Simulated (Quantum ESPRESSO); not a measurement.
# Carriers in BeSe, part 3 of 4

How do electrons and holes move in BeSe? Find the band edges, their curvature and the transport coefficients against doping.

Quantum ESPRESSO 7.5; DFT PBE, scalar-relativistic, plane waves, PseudoDojo norm-conserving pseudopotentials, table sr-pbe-0.4.1-standard.

So far, gap on the ground-state mesh (eV): step 2 (a first look on a coarse mesh) 2.53; step 3 (ground state) 2.54.

The database entry behind the starting cell differs from later determinations by our own check (about 1.3 % short), so it need not match the best structure at ambient conditions.

**4. Band mesh and path**

Transport needs the bands over the whole zone. They are solved at fixed density on 22×22×22 points, with empty bands.

File nscf.in:

```
 &control
  verbosity = 'high'
    calculation='nscf',
    prefix='x',
    outdir='./tmp',
    pseudo_dir='./pseudo',
 /
 &system
  nbnd = 18
    ibrav=0,
    nat=2,
    ntyp=2,
    ecutwfc=88.0,
    occupations='fixed',
 /
 &electrons
  diago_full_acc = .true.
  diago_thr_init = 1.0d-9
    conv_thr=1.0d-12,
    mixing_beta=0.7,
    electron_maxstep=100,
 /
ATOMIC_SPECIES
 Be      9.0122  Be.upf
 Se     78.9710  Se.upf
CELL_PARAMETERS angstrom
     0.000000000    2.535000000    2.535000000
     2.535000000    0.000000000    2.535000000
     2.535000000    2.535000000    0.000000000
ATOMIC_POSITIONS crystal
 Be     0.000000000   0.000000000   0.000000000
 Se     0.750000000   0.750000000   0.750000000
K_POINTS automatic
 22 22 22 0 0 0
```

Command:

```
OMP_NUM_THREADS=1 mpirun -n 4 pw.x -nk 4 -in nscf.in > nscf.out
```

The program printed:

```text
[banner, memory and clock lines left out]
Program PWSCF v.7.5

     Atomic positions and unit cell read from directory:
     ./tmp/x.save/

     Message from routine setup:
     using ibrav=0 with symmetry is DISCOURAGED, use correct ibrav instead

     G-vector sticks info

     bravais-lattice index     =            0
     lattice parameter (alat)  =       6.7747  a.u.
     unit-cell volume          =     219.8672 (a.u.)^3
     number of atoms/cell      =            2
     number of atomic types    =            2
     number of electrons       =        20.00
     number of Kohn-Sham states=           18
     kinetic-energy cutoff     =      88.0000  Ry
     charge density cutoff     =     352.0000  Ry
     Exchange-correlation= PBE
                           (   1   4   3   4   0   0   0)

     celldm(1)=   6.774727  celldm(2)=   0.000000  celldm(3)=   0.000000
     celldm(4)=   0.000000  celldm(5)=   0.000000  celldm(6)=   0.000000

     crystal axes: (cart. coord. in units of alat)
               a(1) = (   0.000000   0.707107   0.707107 )
               a(2) = (   0.707107   0.000000   0.707107 )
               a(3) = (   0.707107   0.707107   0.000000 )

     reciprocal axes: (cart. coord. in units 2 pi/alat)
               b(1) = ( -0.707107  0.707107  0.707107 )
               b(2) = (  0.707107 -0.707107  0.707107 )
               b(3) = (  0.707107  0.707107 -0.707107 )

     PseudoPot. # 1 for Be read from file:
     ./pseudo/Be.upf
     Pseudo is Norm-conserving, Zval =  4.0
     Using radial grid of 1358 points,  4 beta functions with:
                l(1) =   0
                l(2) =   0
                l(3) =   1
                l(4) =   1

     PseudoPot. # 2 for Se read from file:
     ./pseudo/Se.upf
     Pseudo is Norm-conserving + core correction, Zval = 16.0
     Using radial grid of 1214 points,  6 beta functions with:
                l(1) =   0
                l(2) =   0
                l(3) =   1
                l(4) =   1
                l(5) =   2
                l(6) =   2

     atomic species   valence    mass     pseudopotential
     Be                4.00     9.01220     Be( 1.00)
     Se               16.00    78.97100     Se( 1.00)

     24 Sym. Ops. (no inversion) found

   Cartesian axes

     site n.     atom                  positions (alat units)
         1        Be     tau(   1) = (   0.0000000   0.0000000   0.0000000  )
         2        Se     tau(   2) = (   1.0606602   1.0606602   1.0606602  )

   Crystallographic axes

     site n.     atom                  positions (cryst. coord.)
         1        Be     tau(   1) = (  0.0000000  0.0000000  0.0000000  )
         2        Se     tau(   2) = (  0.7500000  0.7500000  0.7500000  )

     number of k points=   328
                       cart. coord. in units 2pi/alat
        k(    1) = (   0.0000000   0.0000000   0.0000000), wk =   0.0001878
        k(    2) = (   0.0321412   0.0321412  -0.0321412), wk =   0.0015026
        k(    3) = (   0.0642824   0.0642824  -0.0642824), wk =   0.0015026
        k(    4) = (   0.0964237   0.0964237  -0.0964237), wk =   0.0015026
        k(    5) = (   0.1285649   0.1285649  -0.1285649), wk =   0.0015026
        k(    6) = (   0.1607061   0.1607061  -0.1607061), wk =   0.0015026
        [...]

                       cryst. coord.
        k(    1) = (   0.0000000   0.0000000   0.0000000), wk =   0.0001878
        k(    2) = (   0.0000000   0.0000000   0.0454545), wk =   0.0015026
        k(    3) = (   0.0000000   0.0000000   0.0909091), wk =   0.0015026
        k(    4) = (  -0.0000000  -0.0000000   0.1363636), wk =   0.0015026
        k(    5) = (   0.0000000   0.0000000   0.1818182), wk =   0.0015026
        k(    6) = (  -0.0000000  -0.0000000   0.2272727), wk =   0.0015026
        [...]

     Dense  grid:    24357 G-vectors     FFT dimensions: (  45,  45,  45)

     Dynamical RAM for                 wfc:       0.84 MB

     Dynamical RAM for     wfc (w. buffer):       0.84 MB

     Dynamical RAM for           str. fact:       0.74 MB

     Dynamical RAM for           local pot:       0.00 MB

     Dynamical RAM for          nlocal pot:       1.22 MB

     Dynamical RAM for                qrad:       3.01 MB

     Dynamical RAM for          rho,v,vnew:       3.20 MB

     Dynamical RAM for           G-vectors:       1.58 MB

     Dynamical RAM for          h,s,v(r/c):       0.06 MB

     Dynamical RAM for          <psi|beta>:       0.01 MB

     Dynamical RAM for                 psi:       1.68 MB

     Dynamical RAM for                hpsi:       1.68 MB

     Dynamical RAM for      wfcinit/wfcrot:       1.69 MB

     The potential is recalculated from file :
     ./tmp/x.save/charge-density

     Starting wfcs are   11 randomized atomic wfcs +    7 random wfcs

     Band Structure Calculation
     Davidson diagonalization with overlap

     Computing kpt #:     1  of    82 on this pool

     Computing kpt #:     2  of    82 on this pool

     Computing kpt #:     3  of    82 on this pool

     Computing kpt #:     4  of    82 on this pool

     Computing kpt #:     5  of    82 on this pool

     Computing kpt #:     6  of    82 on this pool

     Computing kpt #:     7  of    82 on this pool

     Computing kpt #:     8  of    82 on this pool

     Computing kpt #:     9  of    82 on this pool

     Computing kpt #:    10  of    82 on this pool

     Computing kpt #:    11  of    82 on this pool

     Computing kpt #:    12  of    82 on this pool

     Computing kpt #:    13  of    82 on this pool

     Computing kpt #:    14  of    82 on this pool

     Computing kpt #:    15  of    82 on this pool

     Computing kpt #:    16  of    82 on this pool

[...]
Computing kpt #:    75  of    82 on this pool

     Computing kpt #:    76  of    82 on this pool

     Computing kpt #:    77  of    82 on this pool

     Computing kpt #:    78  of    82 on this pool

     Computing kpt #:    79  of    82 on this pool

     Computing kpt #:    80  of    82 on this pool

     Computing kpt #:    81  of    82 on this pool

     Computing kpt #:    82  of    82 on this pool

     ethr =  1.00E-09,  avg # of iterations = 27.7

     End of band structure calculation

          k = 0.0000 0.0000 0.0000 (  3119 PWs)   bands (ev):

   -91.4330 -38.7122 -38.7122 -38.7122 -38.7045 -38.7045  -5.9558   8.1331
     8.1331   8.1331  12.8304  13.1574  13.1574  13.1574  20.4556  20.8529
    20.8529  22.9003

          k = 0.0321 0.0321-0.0321 (  3083 PWs)   bands (ev):

   -91.4330 -38.7121 -38.7121 -38.7121 -38.7044 -38.7044  -5.9338   7.9034
     8.0997   8.0997  12.8684  13.2130  13.2130  13.3548  20.4824  20.6172
    20.6172  22.8370

          k = 0.0643 0.0643-0.0643 (  3077 PWs)   bands (ev):

   -91.4330 -38.7121 -38.7121 -38.7121 -38.7044 -38.7044  -5.8686   7.3236
     8.0063   8.0063  12.8789  13.3673  13.3673  13.9386  20.1725  20.1725
    20.5417  22.7154

          k = 0.0964 0.0964-0.0964 (  3071 PWs)   bands (ev):

   -91.4330 -38.7120 -38.7120 -38.7120 -38.7044 -38.7044  -5.7621   6.5725
     7.8699   7.8699  12.8593  13.5859  13.5859  14.7267  19.7729  19.7729
    20.5744  22.6816

     [... levels at further points cut ...]
          k =-0.7071 0.3214-0.0000 (  3062 PWs)   bands (ev):

   -91.4329 -38.7115 -38.7111 -38.7101 -38.7047 -38.7039  -3.9644   3.5140
     4.1470   4.6436  14.0675  15.2946  15.7165  16.6859  21.9475  22.0917
    24.6211  25.4940

     highest occupied, lowest unoccupied level (ev):     8.1331   10.6695

     XML data file, pseudopotentials, collected wavefunctions
```

The job ended after 52 s (4 MPI ranks of Arm Neoverse V1, shared host; peak memory 0.08 GiB).

This step gave:

```yaml
gap_on_the_band_mesh: 2.536 eV
```

**5. Curvature at the band edges**

The curvature is taken from levels at small steps around each extremum, in 13 directions and at two step lengths.

bands.in, as its differences from nscf.in of step 4:

```diff
@@ -2,3 +2,3 @@
   verbosity = 'high'
-    calculation='nscf',
+    calculation='bands',
     prefix='x',
@@ -32,3 +32,12 @@
  Se     0.750000000   0.750000000   0.750000000
-K_POINTS automatic
- 22 22 22 0 0 0
+K_POINTS crystal
+ 106
+   0.000000000 -0.500000000 -0.500000000 1
+   0.000000000 -0.483861689 -0.483861689 1
+   0.016138311 -0.500000000 -0.483861689 1
+   0.016138311 -0.483861689 -0.500000000 1
+   0.011411509 -0.488588491 -0.477176981 1
+  -0.011411509 -0.488588491 -0.500000000 1
+   0.011411509 -0.477176981 -0.488588491 1
+  -0.011411509 -0.500000000 -0.488588491 1
+      [... 98 more points cut here ...]
```

Command:

```
OMP_NUM_THREADS=1 mpirun -n 4 pw.x -nk 4 -in bands.in > bands.out
```

The program printed:

```text
[banner, memory and clock lines left out]
Program PWSCF v.7.5

     Atomic positions and unit cell read from directory:
     ./tmp/x.save/

     Message from routine setup:
     using ibrav=0 with symmetry is DISCOURAGED, use correct ibrav instead

     G-vector sticks info

     bravais-lattice index     =            0
     lattice parameter (alat)  =       6.7747  a.u.
     unit-cell volume          =     219.8672 (a.u.)^3
     number of atoms/cell      =            2
     number of atomic types    =            2
     number of electrons       =        20.00
     number of Kohn-Sham states=           18
     kinetic-energy cutoff     =      88.0000  Ry
     charge density cutoff     =     352.0000  Ry
     Exchange-correlation= PBE
                           (   1   4   3   4   0   0   0)

     celldm(1)=   6.774727  celldm(2)=   0.000000  celldm(3)=   0.000000
     celldm(4)=   0.000000  celldm(5)=   0.000000  celldm(6)=   0.000000

     crystal axes: (cart. coord. in units of alat)
               a(1) = (   0.000000   0.707107   0.707107 )
               a(2) = (   0.707107   0.000000   0.707107 )
               a(3) = (   0.707107   0.707107   0.000000 )

     reciprocal axes: (cart. coord. in units 2 pi/alat)
               b(1) = ( -0.707107  0.707107  0.707107 )
               b(2) = (  0.707107 -0.707107  0.707107 )
               b(3) = (  0.707107  0.707107 -0.707107 )

     PseudoPot. # 1 for Be read from file:
     ./pseudo/Be.upf
     Pseudo is Norm-conserving, Zval =  4.0
     Using radial grid of 1358 points,  4 beta functions with:
                l(1) =   0
                l(2) =   0
                l(3) =   1
                l(4) =   1

     PseudoPot. # 2 for Se read from file:
     ./pseudo/Se.upf
     Pseudo is Norm-conserving + core correction, Zval = 16.0
     Using radial grid of 1214 points,  6 beta functions with:
                l(1) =   0
                l(2) =   0
                l(3) =   1
                l(4) =   1
                l(5) =   2
                l(6) =   2

     atomic species   valence    mass     pseudopotential
     Be                4.00     9.01220     Be( 1.00)
     Se               16.00    78.97100     Se( 1.00)

     24 Sym. Ops. (no inversion) found

   Cartesian axes

     site n.     atom                  positions (alat units)
         1        Be     tau(   1) = (   0.0000000   0.0000000   0.0000000  )
         2        Se     tau(   2) = (   1.0606602   1.0606602   1.0606602  )

   Crystallographic axes

     site n.     atom                  positions (cryst. coord.)
         1        Be     tau(   1) = (  0.0000000  0.0000000  0.0000000  )
         2        Se     tau(   2) = (  0.7500000  0.7500000  0.7500000  )

     number of k points=   106
                       cart. coord. in units 2pi/alat
        k(    1) = (  -0.7071068   0.0000000   0.0000000), wk =   0.0188679
        k(    2) = (  -0.6842838   0.0000000  -0.0000000), wk =   0.0188679
        k(    3) = (  -0.7071068   0.0228230  -0.0000000), wk =   0.0188679
        k(    4) = (  -0.7071068   0.0000000   0.0228230), wk =   0.0188679
        k(    5) = (  -0.6909685   0.0161383  -0.0000000), wk =   0.0188679
        k(    6) = (  -0.6909685  -0.0161383   0.0000000), wk =   0.0188679
        [...]

                       cryst. coord.
        k(    1) = (   0.0000000  -0.5000000  -0.5000000), wk =   0.0188679
        k(    2) = (  -0.0000000  -0.4838617  -0.4838617), wk =   0.0188679
        k(    3) = (   0.0161383  -0.5000000  -0.4838617), wk =   0.0188679
        k(    4) = (   0.0161383  -0.4838617  -0.5000000), wk =   0.0188679
        k(    5) = (   0.0114115  -0.4885885  -0.4771770), wk =   0.0188679
        k(    6) = (  -0.0114115  -0.4885885  -0.5000000), wk =   0.0188679
        [...]

     Dense  grid:    24357 G-vectors     FFT dimensions: (  45,  45,  45)

     Dynamical RAM for                 wfc:       0.84 MB

     Dynamical RAM for     wfc (w. buffer):       0.84 MB

     Dynamical RAM for           str. fact:       0.74 MB

     Dynamical RAM for           local pot:       0.00 MB

     Dynamical RAM for          nlocal pot:       1.22 MB

     Dynamical RAM for                qrad:       3.01 MB

     Dynamical RAM for          rho,v,vnew:       3.20 MB

     Dynamical RAM for           G-vectors:       1.58 MB

     Dynamical RAM for          h,s,v(r/c):       0.06 MB

     Dynamical RAM for          <psi|beta>:       0.01 MB

     Dynamical RAM for                 psi:       1.68 MB

     Dynamical RAM for                hpsi:       1.68 MB

     Dynamical RAM for      wfcinit/wfcrot:       1.69 MB

     The potential is recalculated from file :
     ./tmp/x.save/charge-density

     Starting wfcs are   11 randomized atomic wfcs +    7 random wfcs

     Band Structure Calculation
     Davidson diagonalization with overlap

     Computing kpt #:     1  of    27 on this pool

     Computing kpt #:     2  of    27 on this pool

     Computing kpt #:     3  of    27 on this pool

     Computing kpt #:     4  of    27 on this pool

     Computing kpt #:     5  of    27 on this pool

     Computing kpt #:     6  of    27 on this pool

     Computing kpt #:     7  of    27 on this pool

     Computing kpt #:     8  of    27 on this pool

     Computing kpt #:     9  of    27 on this pool

     Computing kpt #:    10  of    27 on this pool

     Computing kpt #:    11  of    27 on this pool

     Computing kpt #:    12  of    27 on this pool

     Computing kpt #:    13  of    27 on this pool

     Computing kpt #:    14  of    27 on this pool

     Computing kpt #:    15  of    27 on this pool

     Computing kpt #:    16  of    27 on this pool

[...]
Computing kpt #:    20  of    27 on this pool

     Computing kpt #:    21  of    27 on this pool

     Computing kpt #:    22  of    27 on this pool

     Computing kpt #:    23  of    27 on this pool

     Computing kpt #:    24  of    27 on this pool

     Computing kpt #:    25  of    27 on this pool

     Computing kpt #:    26  of    27 on this pool

     Computing kpt #:    27  of    27 on this pool

     ethr =  1.00E-09,  avg # of iterations = 33.7

     End of band structure calculation

          k =-0.7071 0.0000 0.0000 (  3026 PWs)   bands (ev):

   -91.4329 -38.7125 -38.7101 -38.7101 -38.7050 -38.7036  -4.0047   2.8327
     5.3230   5.3230  10.6695  12.3313  20.2337  20.2337  23.3251  23.3807
    24.8662  24.8662

          k =-0.6843 0.0000-0.0000 (  3030 PWs)   bands (ev):

   -91.4329 -38.7125 -38.7101 -38.7101 -38.7050 -38.7036  -4.0120   2.8449
     5.3277   5.3277  10.6766  12.3375  20.1984  20.1984  23.1613  23.5174
    24.9085  24.9085

          k =-0.7071 0.0228-0.0000 (  3038 PWs)   bands (ev):

   -91.4329 -38.7125 -38.7101 -38.7101 -38.7050 -38.7036  -4.0042   2.8368
     5.3129   5.3143  10.6929  12.3508  20.2031  20.2143  23.2701  23.3212
    24.7579  24.9016

          k =-0.7071 0.0000 0.0228 (  3038 PWs)   bands (ev):

   -91.4329 -38.7125 -38.7101 -38.7101 -38.7050 -38.7036  -4.0042   2.8368
     5.3129   5.3143  10.6929  12.3508  20.2031  20.2143  23.2701  23.3212
    24.7579  24.9016

     [... levels at further points cut ...]
          k = 0.0099-0.0099-0.0099 (  3116 PWs)   bands (ev):

   -91.4330 -38.7122 -38.7122 -38.7122 -38.7045 -38.7045  -5.9537   8.1103
     8.1299   8.1299  12.8366  13.1628  13.1628  13.1746  20.4583  20.8270
    20.8270  22.8938

     XML data file, pseudopotentials, collected wavefunctions
```

Wall time 17 s (4 MPI ranks); peak memory 0.09 GiB.

This step gave:

- gap: 2.536 eV
- least direct gap at the extrema: 4.697 eV

Principal masses from central differences at 0.008 and 0.03 1/Å; none where several bands meet, where no mass tensor could be fitted or where the gap at the point is too small for a parabola; 0.04 and 0.08 1/Å away from Γ, extrapolated to zero step, since the plane-wave count jumps with k. Band extrema:

```tsv
band	point	k1	k2	k3	valleys in the zone	degeneracy	E - E_VBM (eV)	direct gap there (eV)	m1 (m_e)	m2 (m_e)	m3 (m_e)	DOS mass of one valley (m_e)	conductivity mass (m_e)	non-parabolicity (1/eV)
conduction	X	0	0.5	0.5	3	1	2.536	5.346	0.26	0.26	0.856	0.387	0.339	-
valence	Γ	0	0	0	1	3	0	4.697	-	-	-	-	-	-
```

Cartesian directions of the cell. Directional masses, by row:

```tsv
band	point	branch from the edge	offset from the edge (eV)	m along 100 (m_e)	m along 010 (m_e)	m along 001 (m_e)	m along 110 (m_e)	m along 101 (m_e)	m along 011 (m_e)	m along 111 (m_e)
conduction	X	1	0	0.856	0.26	0.26	0.399	0.399	0.26	0.339
valence	Γ	1	0	0.447	0.447	0.447	3.46	3.46	3.46	1.07
valence	Γ	2	0	0.447	0.447	0.447	0.447	0.447	0.447	1.07
valence	Γ	3	0	0.245	0.245	0.245	0.166	0.166	0.166	0.15
```

The band alignment (eV, zero at the valence-band maximum):

```tsv
	energy (eV)
conduction X	2.54
valence Γ	0.00
valence Γ	0.00
valence Γ	0.00
```

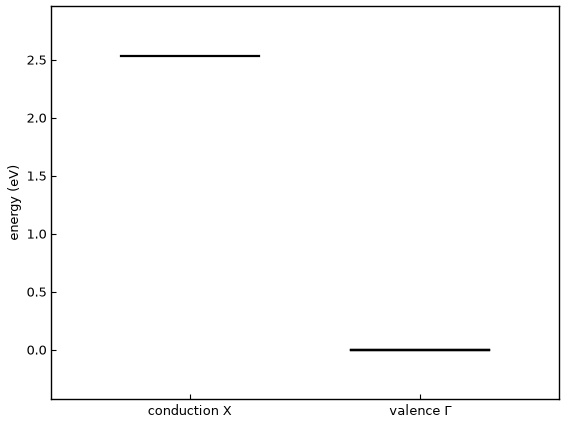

Band alignment.

The refined gap is 2.536 eV, within a few meV of the value on the ground-state mesh. The valence top is threefold here, which spin–orbit coupling would split.

[end of part 3 of 4]

[Launcher and loader lines and one remark on files are left out of these logs.]

[Logs are printed without paths, hosts, clocks, repeated set-up lines and the standing remarks that a program may print on its own settings, such as how far it seeks lower states.]

[Hosts, paths, dates, database ids (printed as entryN), source tags and the programs' standing remarks are cut or masked in the printed files.]
